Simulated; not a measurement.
# Ga on the Ca site in CsCaBr₃: how the atoms around it move

Ga on the Ca site in CsCaBr₃, a crystal with space group Pm3̄m: neutral, in a supercell of 40 atoms whose total spin moment was set to 1 μB. The atoms were relaxed with PBEsol.

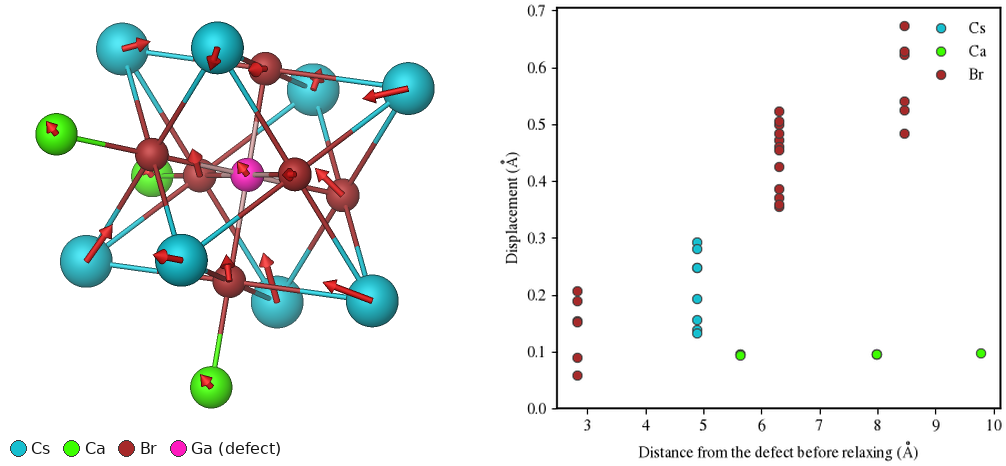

Left: the surroundings of the defect before relaxing, with arrows 5 times as long as the displacements. Right: how far each other atom moves.

The nearest neighbours of the Ga atom are six Br. Their distance from it shrinks from 2.82 to 2.73 Å on average. The largest displacement of another atom is 0.67 Å; beyond 5.6 Å, half the shortest distance between a defect and its periodic image, no atom moves by more than 0.68 Å.

Measured cost: 4.3 min on 2 threads of Arm Neoverse V1, shared host (relaxation of atoms, PBEsol, spin-polarised, Cs8Ca7GaBr24, 40 atoms, k-mesh 1×1×1, cutoff 420 eV).
